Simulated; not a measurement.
# Ta_i (6-fold void) in KTaO3 (Pm-3m), charge +2

Wanted: the geometry of Ta_i (6-fold void) at charge +2 in KTaO3 (Pm-3m), and the states that it brings. We take a cell of 40 host atoms with 1 Ta put in.

Method: plane-wave PAW DFT, LDA, PBEsol and r2SCAN; relaxation and single points of a defect supercell at fixed charge in a uniform background.

### Step 1. Starting point

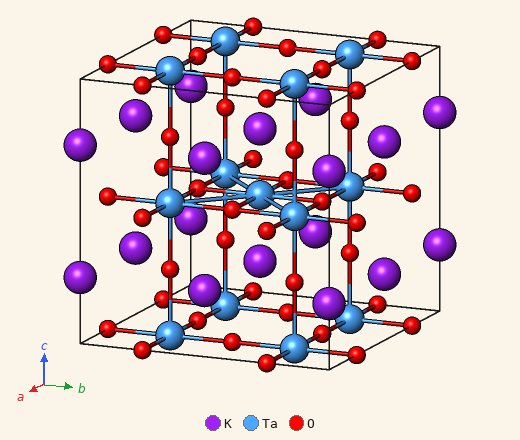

The starting structure, seen slightly off an axis (potassium purple, tantalum blue, oxygen red). Some periodic images of atoms are drawn too.

The cell holds 41 atoms: 8 K, 9 Ta and 24 O. Its edges and angles: a = 7.904 Å, b = 7.904 Å, c = 7.904 Å, α = 90.0°, β = 90.0°, γ = 90.0°. It derives from KTaO3 (space group Pm-3m). Nearest the centre at fractional (0.250, 0.250, 1.000): Ta41 at 0.00 Å, K1 at 1.98 Å, K6 at 1.98 Å, O3 at 1.98 Å, O15 at 1.98 Å, O23 at 1.98 Å, O5 at 1.98 Å, Ta12 at 2.79 Å. The cell carries charge +2.

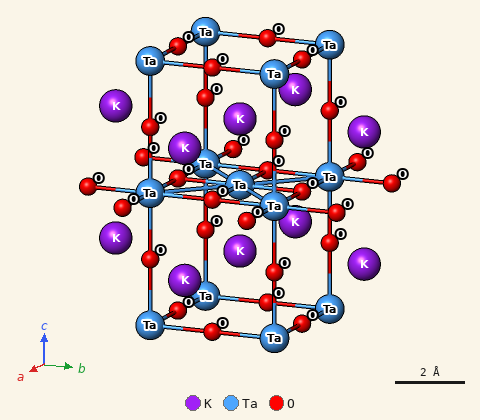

The atoms within 5 Å of the centre.

Structure file:

```xyz
41
Lattice="7.9040 0.0000 0.0000 0.0000 7.9040 0.0000 0.0000 0.0000 7.9040" Properties=species:S:1:pos:R:3 pbc="T T T"
K     1.9760    1.9760    1.9760
Ta    0.0000    0.0000    0.0000
O     0.0000    1.9760    0.0000
O     0.0000    0.0000    1.9760
O     1.9760    0.0000    0.0000
K     1.9760    1.9760    5.9280
Ta    0.0000    0.0000    3.9520
O     0.0000    1.9760    3.9520
O     0.0000    0.0000    5.9280
O     1.9760    0.0000    3.9520
K     1.9760    5.9280    1.9760
Ta    0.0000    3.9520    0.0000
O     0.0000    5.9280    0.0000
O     0.0000    3.9520    1.9760
O     1.9760    3.9520    0.0000
K     1.9760    5.9280    5.9280
Ta    0.0000    3.9520    3.9520
O     0.0000    5.9280    3.9520
O     0.0000    3.9520    5.9280
O     1.9760    3.9520    3.9520
K     5.9280    1.9760    1.9760
Ta    3.9520    0.0000    0.0000
O     3.9520    1.9760    0.0000
O     3.9520    0.0000    1.9760
O     5.9280    0.0000    0.0000
K     5.9280    1.9760    5.9280
Ta    3.9520    0.0000    3.9520
O     3.9520    1.9760    3.9520
O     3.9520    0.0000    5.9280
O     5.9280    0.0000    3.9520
K     5.9280    5.9280    1.9760
Ta    3.9520    3.9520    0.0000
O     3.9520    5.9280    0.0000
O     3.9520    3.9520    1.9760
O     5.9280    3.9520    0.0000
K     5.9280    5.9280    5.9280
Ta    3.9520    3.9520    3.9520
O     3.9520    5.9280    3.9520
O     3.9520    3.9520    5.9280
O     5.9280    3.9520    3.9520
Ta    1.9760    1.9760    7.9040
```

Screening for the image-charge correction: ε∞ = 5.45, ε0 = 231.95, computed on the host (DFPT, LDA).

The cell's shortest repeat is 7.9 Å.

The total moment is held at 1 μB.

### Step 2. Geometry, LDA

Each atom starts 0.03 Å or so off its site in a random direction: a symmetric start keeps its symmetry, and would miss off-centre moves and Jahn–Teller distortions. Forces are taken at one point at (¼, ¼, ¼). The cell holds 2 electrons fewer than the neutral one, with a uniform background that keeps it neutral on the whole. The electron count is odd, so at least one spin is unpaired; this run locks the moment at 1 μB.

qp2_M1.relax/input.yaml reads:

```yaml
crystal:
  lattice:
    - [3.95197806, 0.0, 0.0]
    - [0.0, 3.95197806, 0.0]
    - [0.0, 0.0, 3.95197806]
  atoms:
    - { symbol: K, position: [0.5, 0.5, 0.5] }
    - { symbol: Ta, position: [0.0, 0.0, 0.0] }
    - { symbol: O, position: [0.0, 0.5, 0.0] }
    - { symbol: O, position: [0.0, 0.0, 0.5] }
    - { symbol: O, position: [0.5, 0.0, 0.0] }
  supercell: [2, 2, 2]
  defects: [{ interstitial: { symbol: Ta, position: [0.25, 0.25, 1.0] } }]
total_charge: 2
basis:
  ecutwfc: 420
  xc_grid: 2
hamiltonian:
  xc: lda
kpoints:
  mp_grid: { grid: [1, 1, 1], shift: [0.25, 0.25, 0.25] }
magnetization:
  spin_polarized: true
  initial_magnetization: 1
  spin_locking: { lock_magnetization: hard }
scf:
  occupations: { method: fixed }
  max_iter: 100
output:
  forces: true
  charged_corrections: { epsilon: 5.45, static_epsilon: 231.95 }
relax:
  f_tol: 0.01
  max_steps: 80
  random_displacement: { amplitude: 0.03, seed: 8202 }
checkpoint:
  write: "../qp2_M1.relax.run"
  compress: false
  write_wavefunctions: true
  write_every: 100000
```

Launch:

```sh
dft run input.yaml --threads 4 --pin off --max-ram 6594MiB --backend cpu --events-out ev --progress --plain --runs-dir out
```

Numbers of over 12 decimals in the logs are rounded to 6 here.

The program printed:

```text
[... repeated set-up lines and file paths are left out, and long positions are rounded to six places ...]
Engine: dft, x86_64-unknown-linux-gnu
Pseudopotentials: kind: paw
Pseudopotential: K, paw, valence charge 9, recommended cutoff 420 eV (normal), K.paw
Pseudopotential: Ta, paw, valence charge 13, recommended cutoff 420 eV (normal), Ta.paw
Pseudopotential: O, paw, valence charge 6, recommended cutoff 420 eV (normal), O.paw
Functional definition: SPW92
  exchange = slater_x
  correlation = pw_c
Crystal: 41 atoms, lattice volume = 493.780 Å³
Basis set: ecut = 420 eV, 9771 PW (Γ), exchange–correlation on 108×108×108 points (8 copies of the dense FFT grid, shifted against one another)
Bands: 207, of which v1, the nominal top of the filled ones, is band 166 counted from 1 (165 counted from 0)
Symmetry: 1 space group operations
k-points: 1
Non-local potential: K, projectors of the file, l = 0: 3, l = 1: 2, l = 2: 2
Non-local potential: Ta, projectors of the file, l = 0: 3, l = 1: 2, l = 2: 2, l = 3: 1
Non-local potential: O, projectors of the file, l = 0: 2, l = 1: 2, l = 2: 1
PAW form: soft (Blöchl's): semilocal exchange-correlation on the pseudo side does not see the compensation charge
PAW frozen core: K, regenerated for the run's functional, and the local potential with it (the file was generated under x = pbe(κ = 0.804, μ = 0.219515), c = pbe(β = 0.066725))
PAW frozen core: Ta, regenerated for the run's functional, and the local potential with it (the file was generated under x = pbe(κ = 0.804, μ = 0.219515), c = pbe(β = 0.066725))
PAW frozen core: O, regenerated for the run's functional, and the local potential with it (the file was generated under x = pbe(κ = 0.804, μ = 0.219515), c = pbe(β = 0.066725))
PAW one-centre angular grid: K, 110 points (default); XC on 64 Gauss nodes
PAW one-centre angular grid: Ta, 590 points (default); XC on 64 Gauss nodes
PAW one-centre angular grid: O, 110 points (default); XC on 64 Gauss nodes
Initial density: superposition of atomic densities (chi_scale 0.1, normalization cell, long waves kept (reshape's long-wave potential 0.22 eV rms))
Starting moments: Σ|m| = 1 μB on 41 of 41 sites
Initial wavefunctions: pseudopotential atomic-orbital guess
Functional: x = slater, c = lda
SCF iter   1: F=—  HF=-112518.904021 eV  |F-HF|=—  |Δ(HF+E_count)|=         —  Δρ=4.85e-2 (↑4.62e-2 ↓4.85e-2)  dr2=1.16e2  dr2_m=6.94e-2  M=1.000 μB ∫|m|=1.041 μB  β_m=0.30  ethr=3.10e-3  ⟨swp⟩=5.0  Hψ=1310  notcnv=0  defer=78
preconditioner: auto → Resta (q_TF=auto, 2.552 Å⁻¹)  ε∞=4.9  [insulator: Δε(μ)=0.054 eV  Ē_g=13.256 eV  n_scr=146 (ndim 8)  ℏωp=26.0 eV  f_vac=0.000  ε∞_Penn≈4.9]
spin=Collinear: Resta preconditioning applied to the charge; magnetization (m = ρ↑ − ρ↓) channel mixes plain (no charge-response kernel on spin).
SCF iter   2: F=—  HF=-112504.923242 eV  |F-HF|=—  |Δ(HF+E_count)|=    1.40e1  Δρ=2.55e-2 (↑2.42e-2 ↓2.55e-2)  dr2=1.26e1  dr2_m=8.68e-2  M=1.000 μB ∫|m|=1.076 μB  β_m=0.34  ethr=3.10e-3  ⟨swp⟩=5.0  Hψ=810  notcnv=0  defer=75
SCF iter   3: F=—  HF=-112502.797750 eV  |F-HF|=—  |Δ(HF+E_count)|=    2.13e0  Δρ=1.66e-2 (↑1.66e-2 ↓1.59e-2)  dr2=3.69e0  dr2_m=1.42e-1  M=1.000 μB ∫|m|=1.060 μB  β_m=0.43  ethr=3.10e-3  ⟨swp⟩=2.0  Hψ=569  notcnv=0  defer=79
SCF iter   4: F=—  HF=-112502.099722 eV  |F-HF|=—  |Δ(HF+E_count)|=   6.98e-1  Δρ=1.31e-2 (↑1.31e-2 ↓9.15e-3)  dr2=1.59e0  dr2_m=1.40e-1  M=1.000 μB ∫|m|=1.050 μB  β_m=0.51  ethr=1.12e-3  ⟨swp⟩=2.0  Hψ=497  notcnv=0  defer=79
SCF iter   5: F=—  HF=-112501.832853 eV  |F-HF|=—  |Δ(HF+E_count)|=   2.67e-1  Δρ=9.30e-3 (↑9.30e-3 ↓4.05e-3)  dr2=6.27e-1  dr2_m=7.07e-2  M=1.000 μB ∫|m|=1.110 μB  β_m=0.47  ethr=4.81e-4  ⟨swp⟩=2.5  Hψ=654  notcnv=0  defer=79
SCF iter   6: F=—  HF=-112501.757066 eV  |F-HF|=—  |Δ(HF+E_count)|=   7.58e-2  Δρ=5.45e-3 (↑5.45e-3 ↓1.71e-3)  dr2=1.41e-1  dr2_m=2.80e-2  M=1.000 μB ∫|m|=1.125 μB  β_m=0.68  ethr=1.89e-4  ⟨swp⟩=2.0  Hψ=592  notcnv=0  defer=79
SCF iter   7: F=—  HF=-112501.748279 eV  |F-HF|=—  |Δ(HF+E_count)|=   8.79e-3  Δρ=2.41e-3 (↑2.41e-3 ↓1.55e-3)  dr2=3.94e-2  dr2_m=7.12e-3  M=1.000 μB ∫|m|=1.258 μB  β_m=0.63  ethr=4.27e-5  ⟨swp⟩=2.5  Hψ=683  notcnv=0  defer=78
SCF iter   8: F=—  HF=-112501.745214 eV  |F-HF|=—  |Δ(HF+E_count)|=   3.07e-3  Δρ=2.39e-3 (↑2.39e-3 ↓1.03e-3)  dr2=2.28e-2  dr2_m=7.96e-3  M=1.000 μB ∫|m|=1.297 μB  β_m=0.81  ethr=1.19e-5  ⟨swp⟩=2.5  Hψ=627  notcnv=0  defer=79
SCF iter   9: F=—  HF=-112501.746802 eV  |F-HF|=—  |Δ(HF+E_count)|=   1.59e-3  Δρ=1.19e-3 (↑1.19e-3 ↓5.87e-4)  dr2=9.68e-3  dr2_m=1.35e-3  M=1.000 μB ∫|m|=1.369 μB  β_m=0.71  ethr=6.88e-6  ⟨swp⟩=3.0  Hψ=733  notcnv=0  defer=78
SCF iter  10: F=—  HF=-112501.745836 eV  |F-HF|=—  |Δ(HF+E_count)|=   9.66e-4  Δρ=8.90e-4 (↑8.90e-4 ↓2.54e-4)  dr2=4.10e-3  dr2_m=6.76e-4  M=1.000 μB ∫|m|=1.339 μB  β_m=0.71  ethr=2.92e-6  ⟨swp⟩=2.0  Hψ=634  notcnv=0  defer=75
SCF iter  11: F=—  HF=-112501.745530 eV  |F-HF|=—  |Δ(HF+E_count)|=   3.06e-4  Δρ=2.18e-4 (↑2.18e-4 ↓1.45e-4)  dr2=4.08e-4  dr2_m=4.51e-5  M=1.000 μB ∫|m|=1.342 μB  β_m=0.60  ethr=1.24e-6  ⟨swp⟩=2.0  Hψ=495  notcnv=0  defer=69
SCF iter  12: F=—  HF=-112501.746599 eV  |F-HF|=—  |Δ(HF+E_count)|=   1.07e-3  Δρ=1.29e-4 (↑1.29e-4 ↓4.27e-5)  dr2=5.93e-5  dr2_m=2.40e-5  M=1.000 μB ∫|m|=1.340 μB  β_m=0.76  ethr=1.23e-7  ⟨swp⟩=2.0  Hψ=601  notcnv=0  defer=68
SCF iter  13: F=—  HF=-112501.746598 eV  |F-HF|=—  |Δ(HF+E_count)|=   7.05e-7  Δρ=7.79e-5 (↑7.79e-5 ↓2.71e-5)  dr2=2.69e-5  dr2_m=9.52e-6  M=1.000 μB ∫|m|=1.338 μB  β_m=0.88  ethr=1.79e-8  ⟨swp⟩=2.0  Hψ=725  notcnv=0  defer=68
SCF iter  14: F=—  HF=-112501.746600 eV  |F-HF|=—  |Δ(HF+E_count)|=   1.86e-6  Δρ=5.77e-5 (↑5.77e-5 ↓2.27e-5)  dr2=2.40e-5  dr2_m=2.74e-6  M=1.000 μB ∫|m|=1.338 μB  β_m=0.67  ethr=8.14e-9  ⟨swp⟩=2.5  Hψ=678  notcnv=0  defer=68
SCF iter  15: F=—  HF=-112501.746598 eV  |F-HF|=—  |Δ(HF+E_count)|=   2.29e-6  Δρ=1.71e-5 (↑1.71e-5 ↓3.91e-6)  dr2=1.13e-6  dr2_m=3.71e-7  M=1.000 μB ∫|m|=1.338 μB  β_m=0.79  ethr=7.55e-10  ⟨swp⟩=3.0  Hψ=1342  notcnv=0
SCF iter  16: F=—  HF=-112501.746598 eV  |F-HF|=—  |Δ(HF+E_count)|=   1.67e-8  Δρ=8.69e-6 (↑8.69e-6 ↓3.49e-6)  dr2=3.95e-7  dr2_m=8.33e-8  M=1.000 μB ∫|m|=1.338 μB  β_m=0.69  ethr=3.40e-10  ⟨swp⟩=3.0  Hψ=991  notcnv=0
SCF iter  17: F=—  HF=-112501.746598 eV  |F-HF|=—  |Δ(HF+E_count)|=   4.14e-8  Δρ=2.72e-6 (↑2.72e-6 ↓1.55e-6)  dr2=4.47e-8  dr2_m=1.42e-8  M=1.000 μB ∫|m|=1.338 μB  β_m=0.73  ethr=1.19e-10  ⟨swp⟩=3.0  Hψ=981  notcnv=0
[...]
relax step  14: F+E_penalty+E_count = -112508.63085806 eV  Δ(F+E_penalty+E_count) = -4.259e-2 eV  max|allowed force component| = 2.053e-1 eV/Å  Δτ_max = 0.1283 Å  (7 SCF iters, dr2 threshold 1.84e-5 eV, accepted)
relax step  15: F+E_penalty+E_count = -112508.63184825 eV  Δ(F+E_penalty+E_count) = -9.902e-4 eV  max|allowed force component| = 4.536e-1 eV/Å  Δτ_max = 0.1673 Å  (8 SCF iters, dr2 threshold 8.97e-6 eV, accepted)
relax step  16: F+E_penalty+E_count = -112508.68038498 eV  Δ(F+E_penalty+E_count) = -4.854e-2 eV  max|allowed force component| = 3.439e-1 eV/Å  Δτ_max = 0.0742 Å  (5 SCF iters, dr2 threshold 1.00e-4 eV, accepted)
relax step  17: F+E_penalty+E_count = -112508.80337644 eV  Δ(F+E_penalty+E_count) = -1.230e-1 eV  max|allowed force component| = 7.584e-1 eV/Å  Δτ_max = 0.1936 Å  (6 SCF iters, dr2 threshold 6.80e-5 eV, accepted)
relax step  18: F+E_penalty+E_count = -112508.93903103 eV  Δ(F+E_penalty+E_count) = -1.357e-1 eV  max|allowed force component| = 7.121e-1 eV/Å  Δτ_max = 0.1942 Å  (8 SCF iters, dr2 threshold 1.00e-4 eV, accepted)
relax step  19: F+E_penalty+E_count = -112509.03280305 eV  Δ(F+E_penalty+E_count) = -9.377e-2 eV  max|allowed force component| = 4.457e-1 eV/Å  Δτ_max = 0.0577 Å  (7 SCF iters, dr2 threshold 1.00e-4 eV, accepted)
relax step  20: F+E_penalty+E_count = -112509.03902606 eV  Δ(F+E_penalty+E_count) = -6.223e-3 eV  max|allowed force component| = 4.389e-1 eV/Å  Δτ_max = 0.1371 Å  (7 SCF iters, dr2 threshold 7.78e-5 eV, accepted)
relax step  21: F+E_penalty+E_count = -112509.07446184 eV  Δ(F+E_penalty+E_count) = -3.544e-2 eV  max|allowed force component| = 1.727e-1 eV/Å  Δτ_max = 0.0663 Å  (5 SCF iters, dr2 threshold 7.55e-5 eV, accepted)
relax step  22: F+E_penalty+E_count = -112509.07269208 eV  Δ(F+E_penalty+E_count) = +1.770e-3 eV  max|allowed force component| = 2.451e-1 eV/Å  Δτ_max = 0.0270 Å  (7 SCF iters, dr2 threshold 4.62e-6 eV, rejected (line search))
relax step  23: F+E_penalty+E_count = -112509.08167073 eV  Δ(F+E_penalty+E_count) = -7.209e-3 eV  max|allowed force component| = 3.523e-2 eV/Å  Δτ_max = 0.0132 Å  (8 SCF iters, accepted)
relax step  24: F+E_penalty+E_count = -112509.08193389 eV  Δ(F+E_penalty+E_count) = -2.632e-4 eV  max|allowed force component| = 3.974e-2 eV/Å  Δτ_max = 0.0116 Å  (8 SCF iters, accepted)
relax step  25: F+E_penalty+E_count = -112509.08199729 eV  Δ(F+E_penalty+E_count) = -6.340e-5 eV  max|allowed force component| = 2.585e-2 eV/Å  Δτ_max = 0.0068 Å  (8 SCF iters, accepted)
relax step  26: F+E_penalty+E_count = -112509.08214801 eV  Δ(F+E_penalty+E_count) = -1.507e-4 eV  max|allowed force component| = 4.367e-3 eV/Å  Δτ_max = 0.0023 Å  (6 SCF iters, dr2 threshold 2.83e-7 eV, accepted)
iter 1 solved again at ethr=3.69e-12 eV; its pass at ethr=3.10e-3 eV (dr2=1.22e-8 eV) is discarded
SCF iter   1: F=—  HF=-112509.082148 eV  |F-HF|=—  |Δ(HF+E_count)|=         —  Δρ=8.20e-7 (↑8.20e-7 ↓8.14e-7)  dr2=1.20e-8  dr2_m=7.81e-11  M=1.000 μB ∫|m|=1.043 μB  β_m=0.30  ethr=3.69e-12  ⟨swp⟩=1.0  Hψ=1016  notcnv=0  defer=68
SCF iter   2: F=-112509.082148 eV  HF=-112509.082148 eV  |F-HF|=1.76e-9  |Δ(HF+E_count)|=  8.88e-10  Δρ=5.67e-7 (↑5.67e-7 ↓5.66e-7)  dr2=6.10e-9  dr2_m=3.47e-11  M=1.000 μB ∫|m|=1.043 μB  ethr=3.64e-12  ⟨swp⟩=2.0  Hψ=663  notcnv=0
SCF 27 converged in 2 iterations: F = -112509.082148 eV  dr2 = 6.10e-9
relax step  27: F+E_penalty+E_count = -112509.08214802 eV  Δ(F+E_penalty+E_count) = -2.459e-9 eV  max|allowed force component| = 4.370e-3 eV/Å  Δτ_max = 0.0000 Å  (2 SCF iters, accepted)
NSCF: frozen V_eff on 1 k-points
the band table was solved once a step of the walk had ended and its energy, with any forces and stress, was formed, with the checks that follow a solve (1855 applications of the Hamiltonian). They found nothing against the state; [...]
SCF converged after 2 iterations
Magnetization: 1.0000 μB (166.0000 up, 165.0000 down)
Absolute magnetization: 1.0463 μB (∫|ρ↑−ρ↓|, with the PAW one-centre terms)
Spin contamination: 0.0012 ħ² per cell (⟨S²⟩ above its minimum at these occupations)
Per-site moments (μB) at R_I (Å): [(0.029934, 0.949733), (0.035915, 0.785944), (0.021553, 0.816980), [... 38 left out ...]
Free energy (F): -112509.082148 eV
Harris-Foulkes:  -112509.082148 eV  (|F-HF|=1.76e-9)
Internal energy: -112509.082148 eV  (E = F + TS)
E sigma→0 (E₀):  -112509.082148 eV
Fermi energy:    12.363541 (↑ 12.363541, ↓ 11.538075) eV
--- Per-component energies (eV) ---
  E_band       = -1965.714732
  E_kinetic    = 9514.711462
  E_local      = -18160.511597  (includes V_loc(G=0)·N_el)
  E_nonlocal   = 1504.444481
  E_hartree    = 6375.301492
  E_xc         = -4752.197556
  E_vxc        = -5378.291463  (∫ρ·V_xc dr)
  E_paw        = -82818.707787  (= ΣΔE_a)
  E_vpaw       = -2196.731939  (= ΣTr[D̂ρ^β])
  E_aug_tail   = 0.060869  (compensation charges beyond the density's cutoff)
  E_ewald      = -24178.899752
  E_core_change = 6.716240  (= ΣΔE_core)
  E_smearing   = -0.000000  (= −TS)
  E_closure    = 0.000000  (closes the sum)
  E_deformation_potential = 40.495703  (in the stress; not in F)
  Σ components = -112509.082148   (vs F -112509.082148, Δ=0.00e0)
--- Forces (eV/Å), atoms counted from 1 ---
  atom   1  K     -0.00099613    -0.00046077     0.00054038
  atom   2  Ta    -0.00291072    -0.00196555    -0.00149760
  atom   3  O      0.00116242     0.00075445    -0.00091931
  [... 1 atom left out ...]
  atom   5  O      0.00062459     0.00167611    -0.00070421
  atom   6  K     -0.00017181     0.00014211    -0.00115014
  [... 5 atoms left out ...]
  atom  12  Ta    -0.00078866    -0.00367354     0.00079314
  [... 2 atoms left out ...]
  atom  15  O     -0.00087635    -0.00014797    -0.00041275
  [... 6 atoms left out ...]
  atom  22  Ta    -0.00436965    -0.00046788    -0.00012950
  atom  23  O      0.00055922    -0.00024447    -0.00087451
  [... 8 atoms left out ...]
  atom  32  Ta    -0.00178917    -0.00154506     0.00129354
  [... 8 atoms left out ...]
  atom  41  Ta    -0.00129271    -0.00330497    -0.00039231
  max |Σ_I F_I| component: 2.56e-5 eV/Å
--- Charged-cell corrections in eV (Makov–Payne, q = +2.000 e, ε = 231.950) ---
  F (periodic)     = -112509.082148  (uncorrected; the corrections below are reported, never added to it)
  E_corr1          = +0.044571  (monopole, q²α_M/2εL)
  F Makov-Payne    = -112509.037577  (F + E_corr1; no measured alignment; for a localised charge, not one spread in a band: unchecked)
  no potential alignment in this run, which stands beside a crystal: run the host's input off dft write-host-input, and read the two finished runs by dft place-levels (neither reads a slab, a wire or a sheet, whose cell leaves a vacuum)
--- Band table (eV) ---
  k-point 0 ↑: bands = ["-57.6691", "-57.5920", "-57.5549", "-57.4858", [... 199 left out ...] "18.2673", "18.2752", "18.4688", "18.5134"]
  k-point 0 ↓: bands = ["-57.6560", "-57.5677", "-57.5491", "-57.4726", [... 199 left out ...] "18.2831", "18.2855", "18.4864", "18.5291"]
--- Relaxed structure (27 steps of the walk, 25 accepted, 0 SCFs on fresh bases) ---
  F+E_penalty+E_count = -112509.08214802 eV   max|allowed force component| = 4.370e-3 eV/Å
  atoms:
    - { symbol: K, position: [0.278836, 0.278593, 0.347618] }
    - { symbol: Ta, position: [-0.012588, -0.012486, -0.027586] }
    - { symbol: O, position: [-0.023194, 0.250988, -0.034483] }
    [... 1 atom left out ...]
    - { symbol: O, position: [0.250902, -0.022948, -0.034320] }
    - { symbol: K, position: [0.259328, 0.259218, 0.716923] }
    [... 5 atoms left out ...]
    - { symbol: Ta, position: [-0.014014, 0.505036, -0.003022] }
    [... 2 atoms left out ...]
    - { symbol: O, position: [0.239777, 0.461399, 0.005841] }
    [... 6 atoms left out ...]
    - { symbol: Ta, position: [0.504910, -0.013917, -0.002833] }
    - { symbol: O, position: [0.461147, 0.239842, 0.006144] }
    [... 8 atoms left out ...]
    - { symbol: Ta, position: [0.497399, 0.497490, 0.008399] }
    [... 8 atoms left out ...]
    - { symbol: Ta, position: [0.201480, 0.201823, 0.064985] }
```

Run time: 3.5 min. Hardware: 4 threads of Intel Xeon Platinum 8488C (Sapphire Rapids), shared host; peak memory 1.4 GiB.

(Continued in part 2 of 3.)

[Logs are printed without paths, hosts, clocks, repeated set-up lines and the standing remarks that a program may print on its own settings, such as how far it seeks lower states.]

[Hosts, paths, dates, database ids (printed as entryN), source tags and the programs' standing remarks are cut or masked in the printed files.]

[A defect's name tells the site on which it was built; relaxed atoms can leave that site.]

[For some hosts the program warned that the k-mesh of the response run may be too coarse for force constants and the static dielectric constant; such warnings are not shown here.]
